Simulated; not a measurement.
**Preparing Li9S3N (Pm-3m) as a host crystal**

Aim: the runs on the perfect crystal Li9S3N (Pm-3m) that a defect calculation needs first.

Main program and level: unnamed code; plane-wave PAW DFT, LDA; relaxation of the host's cell and atoms, in the first sound run; inputs show where later runs differ.

### Step 1. Set-up

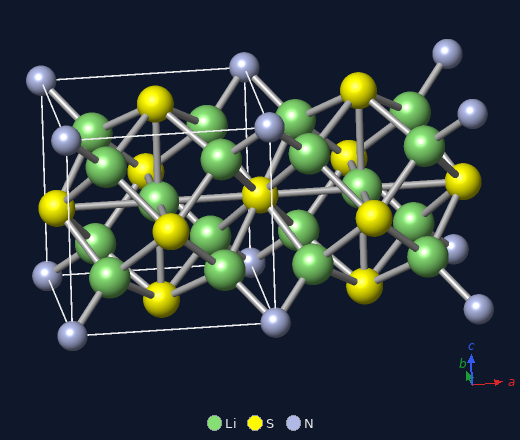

The starting structure, seen slightly off an axis (lithium green, sulfur yellow, nitrogen light blue). 2×1×1 cells are drawn. Some periodic images of atoms are drawn too.

### Step 2. Host cell relaxation

Cell and atoms are relaxed together, until forces and stress fall under their thresholds.

File cell/input.yaml:

```yaml
crystal:
  lattice:
    - [5.4557758, 0.0, 0.0]
    - [0.0, 5.4557758, 0.0]
    - [0.0, 0.0, 5.4557758]
  atoms:
    - { symbol: Li, position: [0.78313972, 0.21686028, 0.78313972] }
    - { symbol: Li, position: [0.21686028, 0.21686028, 0.21686028] }
    - { symbol: Li, position: [0.78313972, 0.78313972, 0.78313972] }
    - { symbol: Li, position: [0.21686028, 0.78313972, 0.21686028] }
    - { symbol: Li, position: [0.78313972, 0.21686028, 0.21686028] }
    - { symbol: Li, position: [0.78313972, 0.78313972, 0.21686028] }
    - { symbol: Li, position: [0.5, 0.5, 0.5] }
    - { symbol: Li, position: [0.21686028, 0.78313972, 0.78313972] }
    - { symbol: Li, position: [0.21686028, 0.21686028, 0.78313972] }
    - { symbol: S, position: [0.5, 0.5, 0.0] }
    - { symbol: S, position: [0.0, 0.5, 0.5] }
    - { symbol: S, position: [0.5, 0.0, 0.5] }
    - { symbol: "N", position: [0.0, 0.0, 0.0] }
basis:
  ecutwfc: 420
  xc_grid: 2
hamiltonian:
  xc: lda
kpoints:
  mp_grid: { grid: [5, 5, 5] }
scf:
  occupations: { method: fixed }
  max_iter: 100
relax:
  f_tol: 0.005
  max_steps: 60
  cell: {}
output:
  forces: true
  stress: true
checkpoint:
  write: "../cell.run"
  compress: false
  write_wavefunctions: false
  write_every: 100000
```

Launch:

```
$ dft run input.yaml --threads 4 --pin off --max-ram 7536MiB --backend cpu --events-out ev --progress --plain --runs-dir out
```

Numbers of over 12 decimals in the logs are rounded to 6 here.

Log:

```text
[... repeated set-up lines and file paths are left out, and long positions are rounded to six places ...]
Engine: dft, x86_64-unknown-linux-gnu
Pseudopotentials: kind: paw
Pseudopotential: Li, paw, valence charge 3, recommended cutoff 420 eV (normal), Li.paw
Pseudopotential: S, paw, valence charge 6, recommended cutoff 420 eV (normal), S.paw
Pseudopotential: N, paw, valence charge 5, recommended cutoff 420 eV (normal), N.paw
Functional definition: SPW92
  exchange = slater_x
  correlation = pw_c
Crystal: 13 atoms, lattice volume = 162.394 Å³
Basis set: ecut = 420 eV, 3191 PW (Γ), exchange–correlation on 80×80×80 points (8 copies of the dense FFT grid, shifted against one another)
Bands: 38, of which v1, the nominal top of the filled ones, is band 25 counted from 1 (24 counted from 0)
Symmetry: 48 space group operations
Space group: Pm-3m (ITA 221), of the structure as read, at distance tolerance 5.5e-5 Å
k-points: 10 of 125
Non-local potential: Li, projectors of the file, l = 0: 3, l = 1: 2, l = 2: 1
Non-local potential: S, projectors of the file, l = 0: 2, l = 1: 2, l = 2: 2
Non-local potential: N, projectors of the file, l = 0: 2, l = 1: 2, l = 2: 1
PAW form: soft (Blöchl's): semilocal exchange-correlation on the pseudo side does not see the compensation charge
PAW frozen core: S, regenerated for the run's functional, and the local potential with it (the file was generated under x = pbe(κ = 0.804, μ = 0.219515), c = pbe(β = 0.066725))
PAW frozen core: N, regenerated for the run's functional, and the local potential with it (the file was generated under x = pbe(κ = 0.804, μ = 0.219515), c = pbe(β = 0.066725))
PAW one-centre angular grid: Li, 110 points (default); XC on 64 Gauss nodes
PAW one-centre angular grid: S, 110 points (default); XC on 64 Gauss nodes
PAW one-centre angular grid: N, 110 points (default); XC on 64 Gauss nodes
Initial density: superposition of atomic densities (neutral atoms: chi_scale 0, normalization atom), corrected by the library's trained network
Initial wavefunctions: pseudopotential atomic-orbital guess
Functional: x = slater, c = lda
SCF iter   1: F=—  HF=-4812.003201 eV  |F-HF|=—  |Δ(HF+E_count)|=         —  Δρ=7.37e-3  dr2=6.85e-2  ethr=1.77e-3  ⟨swp⟩=5.2  Hψ=1370  notcnv=0  defer=94
preconditioner: auto → Resta (q_TF=auto, 2.242 Å⁻¹)  ε∞=3.5  [insulator: Δε(μ)=2.266 eV  Ē_g=10.365 eV  n_scr=26 (ndim 8)  ℏωp=16.5 eV  f_vac=0.000  ε∞_Penn≈3.5]
SCF iter   2: F=—  HF=-4811.953924 eV  |F-HF|=—  |Δ(HF+E_count)|=   4.93e-2  Δρ=3.60e-3  dr2=1.32e-2  ethr=1.37e-4  ⟨swp⟩=2.1  Hψ=691  notcnv=0  defer=108
SCF iter   3: F=—  HF=-4811.946189 eV  |F-HF|=—  |Δ(HF+E_count)|=   7.74e-3  Δρ=2.52e-3  dr2=1.27e-2  ethr=2.64e-5  ⟨swp⟩=2.2  Hψ=574  notcnv=0  defer=49
automatic band count: iteration 3 solves 32 bands in place of 38: the levels show a gap, and the empty bands left out lie too high to hold charge; the band table lists the bands solved (type scf.n_extra_bands for more)
SCF iter   4: F=—  HF=-4811.943611 eV  |F-HF|=—  |Δ(HF+E_count)|=   2.58e-3  Δρ=4.28e-4  dr2=2.81e-4  ethr=2.54e-5  ⟨swp⟩=2.0  Hψ=445  notcnv=0  defer=44
SCF iter   5: F=—  HF=-4811.943526 eV  |F-HF|=—  |Δ(HF+E_count)|=   8.54e-5  Δρ=4.37e-5  dr2=3.33e-6  ethr=5.62e-7  ⟨swp⟩=2.9  Hψ=559  notcnv=0  defer=34
SCF iter   6: F=—  HF=-4811.943530 eV  |F-HF|=—  |Δ(HF+E_count)|=   4.51e-6  Δρ=1.29e-5  dr2=3.08e-7  ethr=6.65e-9  ⟨swp⟩=2.1  Hψ=425  notcnv=0  defer=23
SCF iter   7: F=-4811.943530 eV  HF=-4811.943530 eV  |F-HF|=5.90e-9  |Δ(HF+E_count)|=   6.50e-8  Δρ=2.02e-6  dr2=1.08e-8  ethr=2.00e-10  ⟨swp⟩=4.0  Hψ=978  notcnv=0
SCF 1 converged in 7 iterations: F = -4811.943530 eV  dr2 = 1.08e-8
  greatest PAW one-centre occupation: 1.000 electrons in one spin orbital (limit 2), on the Li atom at site 2 (counted from 0), in its partial waves of l = 0
relax step   1: F+E_penalty+E_count = -4811.94352995 eV  Δ(F+E_penalty+E_count) = +0.000e0 eV  max|allowed force component| = 1.782e-2 eV/Å  Δτ_max = 0.0000 Å  P = -2.481 GPa  Ω = 162.394 Å³  (7 SCF iters, dr2 threshold 1.00e-7 eV, accepted)
[... the SCF cycles and remarks between the steps are left out from here to the last step ...]
relax step   2: F+E_penalty+E_count = -4811.99734474 eV  Δ(F+E_penalty+E_count) = -5.381e-2 eV  max|allowed force component| = 3.689e-2 eV/Å  Δτ_max = 0.0069 Å  P = -1.042 GPa  Ω = 157.539 Å³  energy of the carried Pulay correction = +2.479e-3 eV  (5 SCF iters, dr2 threshold 1.30e-6 eV, accepted)
relax step   3: F+E_penalty+E_count = -4812.00953826 eV  Δ(F+E_penalty+E_count) = -1.219e-2 eV  max|allowed force component| = 1.568e-2 eV/Å  Δτ_max = 0.0080 Å  P = +0.124 GPa  Ω = 154.352 Å³  energy of the carried Pulay correction = +4.147e-3 eV  (5 SCF iters, dr2 threshold 1.30e-6 eV, accepted)
relax step   4: F+E_penalty+E_count = -4812.00979998 eV  Δ(F+E_penalty+E_count) = -2.617e-4 eV  max|allowed force component| = 2.092e-3 eV/Å  Δτ_max = 0.0032 Å  P = +0.006 GPa  Ω = 154.607 Å³  energy of the carried Pulay correction = +4.013e-3 eV  (5 SCF iters, dr2 threshold 3.87e-8 eV, accepted)
Basis set: ecut = 420 eV, 2969 PW (Γ), exchange–correlation on 72×72×72 points (8 copies of the dense FFT grid, shifted against one another)
Initial wavefunctions: pseudopotential atomic-orbital guess (no wavefunctions were taken with the density)
iter 1 solved again at ethr=1.66e-8 eV; its pass at ethr=3.10e-3 eV (dr2=8.32e-6 eV) is discarded
SCF iter   1: F=—  HF=-4812.006583 eV  |F-HF|=—  |Δ(HF+E_count)|=         —  Δρ=1.05e-4  dr2=3.03e-6  ethr=1.66e-8  ⟨swp⟩=3.3  Hψ=2264  notcnv=0  defer=103
SCF iter   2: F=—  HF=-4812.006587 eV  |F-HF|=—  |Δ(HF+E_count)|=   3.98e-6  Δρ=5.28e-5  dr2=1.20e-6  ethr=6.05e-9  ⟨swp⟩=2.0  Hψ=440  notcnv=0  defer=95
SCF iter   3: F=—  HF=-4812.006587 eV  |F-HF|=—  |Δ(HF+E_count)|=   2.27e-7  Δρ=2.52e-5  dr2=1.56e-7  ethr=2.39e-9  ⟨swp⟩=2.0  Hψ=434  notcnv=0  defer=95
SCF iter   4: F=—  HF=-4812.006587 eV  |F-HF|=—  |Δ(HF+E_count)|=   8.74e-8  Δρ=9.62e-7  dr2=1.02e-9  ethr=3.12e-10  ⟨swp⟩=2.0  Hψ=434  notcnv=0  defer=95
SCF iter   5: F=-4812.006587 eV  HF=-4812.006587 eV  |F-HF|=4.09e-11  |Δ(HF+E_count)|=  2.31e-10  Δρ=1.28e-7  dr2=6.65e-11  ethr=1.00e-12  ⟨swp⟩=4.0  Hψ=1058  notcnv=0
SCF 5 converged in 5 iterations: F = -4812.006587 eV  dr2 = 6.65e-11
relax step   5: F+E_penalty+E_count = -4812.00658701 eV  Δ(F+E_penalty+E_count) = +3.213e-3 eV  max|allowed force component| = 2.076e-3 eV/Å  Δτ_max = 0.0000 Å  P = -0.021 GPa  Ω = 154.607 Å³  stress off target by 2.14e-2 GPa  SCF on the basis re-selected at this cell (its energy is not comparable with the rows above)  (5 SCF iters)
basis re-selected at this cell: Δ(F+E_penalty+E_count) = +3.213e-3 eV, ΔP = -0.028 GPa vs the last step (what re-selecting the basis moved, of the pressure what is left beyond the Pulay correction that the steps carried, after the strain that the cell walked [...]
SCF converged after 5 iterations
Free energy (F): -4812.006587 eV
Harris-Foulkes:  -4812.006587 eV  (|F-HF|=4.09e-11)
Internal energy: -4812.006587 eV  (E = F + TS)
E sigma→0 (E₀):  -4812.006587 eV
Fermi energy:    3.861191 eV
--- Per-component energies (eV) ---
  E_band       = -726.910402
  E_kinetic    = 663.145665
  E_local      = -1556.597855  (includes V_loc(G=0)·N_el)
  E_nonlocal   = -161.544190
  E_hartree    = 471.556779
  E_xc         = -452.495839
  E_vxc        = -475.167899  (∫ρ·V_xc dr)
  E_paw        = -1991.412149  (= ΣΔE_a)
  E_vpaw       = -139.860092  (= ΣTr[D̂ρ^β])
  E_aug_tail   = 0.000311  (compensation charges beyond the density's cutoff)
  E_ewald      = -1785.198946
  E_core_change = 0.539637  (= ΣΔE_core)
  E_smearing   = -0.000000  (= −TS)
  E_closure    = 0.000000  (closes the sum)
  Σ components = -4812.006587   (vs F -4812.006587, Δ=0.00e0)
--- Forces (eV/Å), atoms counted from 1 ---
  atom   1  Li     0.00207638    -0.00207638     0.00207638
  atom   2  Li    -0.00207638    -0.00207638    -0.00207638
  atom   3  Li     0.00207638     0.00207638     0.00207638
  atom   4  Li    -0.00207638     0.00207638    -0.00207638
  atom   5  Li     0.00207638    -0.00207638    -0.00207638
  atom   6  Li     0.00207638     0.00207638    -0.00207638
  atom   7  Li    -0.00000000     0.00000000    -0.00000000
  atom   8  Li    -0.00207638     0.00207638     0.00207638
  atom   9  Li    -0.00207638    -0.00207638     0.00207638
  atom  10  S     -0.00000000    -0.00000000     0.00000000
  atom  11  S     -0.00000000     0.00000000     0.00000000
  atom  12  S      0.00000000    -0.00000000     0.00000000
  atom  13  N     -0.00000000    -0.00000000     0.00000000
  max |Σ_I F_I| component: 3.04e-18 eV/Å
--- Stress (GPa, compression-positive) ---
       -0.021436      -0.000000       0.000000
       -0.000000      -0.021436       0.000000
        0.000000       0.000000      -0.021436
  P = ⅓ Tr σ = -0.0214 GPa (-0.214 kbar)
--- Relaxed structure (4 steps of the walk, 4 accepted, 1 SCFs on fresh bases) ---
  F+E_penalty+E_count = -4812.00658701 eV   max|allowed force component| = 2.076e-3 eV/Å   (the final SCF, on the basis selected at the relaxed cell)
  cell:  # Å, volume = 154.6069 Å³
    - [5.367141, 0, 0]
    - [0, 5.367141, 0]
    - [0, 0, 5.367141]
  atoms:
    - { symbol: Li, position: [0.782916, 0.217084, 0.782916] }
    - { symbol: Li, position: [0.217084, 0.217084, 0.217084] }
    - { symbol: Li, position: [0.782916, 0.782916, 0.782916] }
    - { symbol: Li, position: [0.217084, 0.782916, 0.217084] }
    - { symbol: Li, position: [0.782916, 0.217084, 0.217084] }
    - { symbol: Li, position: [0.782916, 0.782916, 0.217084] }
    - { symbol: Li, position: [0.5, 0.5, 0.5] }
    - { symbol: Li, position: [0.217084, 0.782916, 0.782916] }
    - { symbol: Li, position: [0.217084, 0.217084, 0.782916] }
    - { symbol: S, position: [0.5, 0.5, 0] }
    - { symbol: S, position: [0, 0.5, 0.5] }
    - { symbol: S, position: [0.5, 1.0700607781571359e-19, 0.5] }
    - { symbol: N, position: [0, 1.0700607781571348e-19, 0] }
```

Elapsed: 2.8 s, on 4 threads of Intel Xeon 6975P-C (Granite Rapids), shared host; peak memory 0.52 GiB.

Relaxation path:

| step | energy less that of the first step (eV) | largest force component (eV/Å) | pressure (GPa) | volume (Å³) |
| --- | --- | --- | --- | --- |
| 1 | 0.0000 | 0.0178 | -2.48 | 162.39 |
| 2 | -0.0538 | 0.0369 | -1.04 | 157.54 |
| 3 | -0.0660 | 0.0157 | 0.12 | 154.35 |
| 4 | -0.0663 | 0.0021 | 0.01 | 154.61 |
| 5* | -0.0631 | 0.0021 | -0.02 | 154.61 |

Relaxation steps marked * repeat the geometry before them on a plane-wave basis chosen anew for their cell, so energy and pressure can jump there.

The run keeps the 48 symmetry operations that it works with, so distortions that break them were not tested.

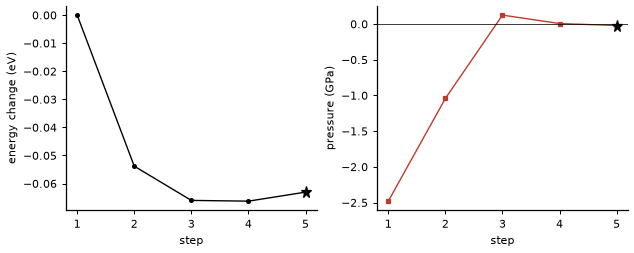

Energy and pressure along the relaxation. Stars mark steps on a basis chosen anew.

| conventional cell, symmetrised | before | after | change |
| --- | --- | --- | --- |
| a (Å) | 5.456 | 5.367 | -1.6 % |
| b (Å) | 5.456 | 5.367 | -1.6 % |
| c (Å) | 5.456 | 5.367 | -1.6 % |
| volume (Å³/atom) | 12.49 | 11.89 | -4.8 % |

This step gave:

* pressure: -0.02144 GPa

The relaxation ends with a largest force component of 0.0021 eV/Å and a pressure of -0.02 GPa.

### Step 3. Primitive cell on a dense mesh

A dense mesh gives the host's converged energy, against which the supercell's sampling is tested.

This step: plane-wave PAW DFT, LDA; single point of the host's primitive cell on a dense mesh.

File dense/input.yaml:

```yaml
crystal:
  lattice:
    - [5.3671407207, 0.0, 0.0]
    - [0.0, 5.3671407207, 0.0]
    - [0.0, 0.0, 5.3671407207]
  atoms:
    - { symbol: Li, position: [0.782916319, 0.217083681, 0.782916319] }
    - { symbol: Li, position: [0.217083681, 0.217083681, 0.217083681] }
    - { symbol: Li, position: [0.782916319, 0.782916319, 0.782916319] }
    - { symbol: Li, position: [0.217083681, 0.782916319, 0.217083681] }
    - { symbol: Li, position: [0.782916319, 0.217083681, 0.217083681] }
    - { symbol: Li, position: [0.782916319, 0.782916319, 0.217083681] }
    - { symbol: Li, position: [0.5, 0.5, 0.5] }
    - { symbol: Li, position: [0.217083681, 0.782916319, 0.782916319] }
    - { symbol: Li, position: [0.217083681, 0.217083681, 0.782916319] }
    - { symbol: S, position: [0.5, 0.5, 0.0] }
    - { symbol: S, position: [0.0, 0.5, 0.5] }
    - { symbol: S, position: [0.5, 0.0, 0.5] }
    - { symbol: "N", position: [0.0, 0.0, 0.0] }
basis:
  ecutwfc: 420
  xc_grid: 2
hamiltonian:
  xc: lda
kpoints:
  mp_grid: { grid: [5, 5, 5] }
scf:
  occupations: { method: fermi_dirac, width: 0.01 }
  max_iter: 80
```

Log:

```text
[...]
Crystal: 13 atoms, lattice volume = 154.607 Å³
Basis set: ecut = 420 eV, 2969 PW (Γ), exchange–correlation on 72×72×72 points (8 copies of the dense FFT grid, shifted against one another)
Bands: 38, of which v1, the nominal top of the filled ones, is band 25 counted from 1 (24 counted from 0)
Symmetry: 48 space group operations
[...]
k-points: 10 of 125
[...]
SCF iter   1: F=—  HF=-4812.070437 eV  |F-HF|=—  |Δ(HF+E_count)|=         —  Δρ=8.18e-3  dr2=9.26e-2  ethr=1.77e-3  ⟨swp⟩=8.3  Hψ=1967  notcnv=0  defer=9
[...]
SCF iter   6: F=-4812.006587 eV  HF=-4812.006587 eV  |F-HF|=1.14e-8  |Δ(HF+E_count)|=   5.70e-7  Δρ=3.23e-6  dr2=2.36e-8  ethr=3.09e-10  ⟨swp⟩=3.0  Hψ=700  notcnv=0
SCF 1 converged in 6 iterations: F = -4812.006587 eV  dr2 = 2.36e-8
[...]
SCF converged after 6 iterations
Free energy (F): -4812.006587 eV
[...]
Internal energy: -4812.006587 eV  (E = F + TS)
E sigma→0 (E₀):  -4812.006587 eV
Fermi energy:    5.041926 eV
[...]
```

Run time: 0.51 s. Hardware: 4 threads; peak memory 0.47 GiB.

(Continued in part 2 of 3.)

[Logs are printed without paths, hosts, clocks, repeated set-up lines and the standing remarks that a program may print on its own settings, such as how far it seeks lower states.]

[Hosts, paths, dates, database ids (printed as entryN), source tags and the programs' standing remarks are cut or masked in the printed files.]

[Runs of the host that timed out are not shown.]

[For some hosts the program warned that the k-mesh of the response run may be too coarse for force constants and the static dielectric constant; such warnings are not always shown.]

[The program warned that the k-mesh of a response run behind this text may be too coarse: force constants, and the static dielectric constant and all else formed from them, are not shown converged.]
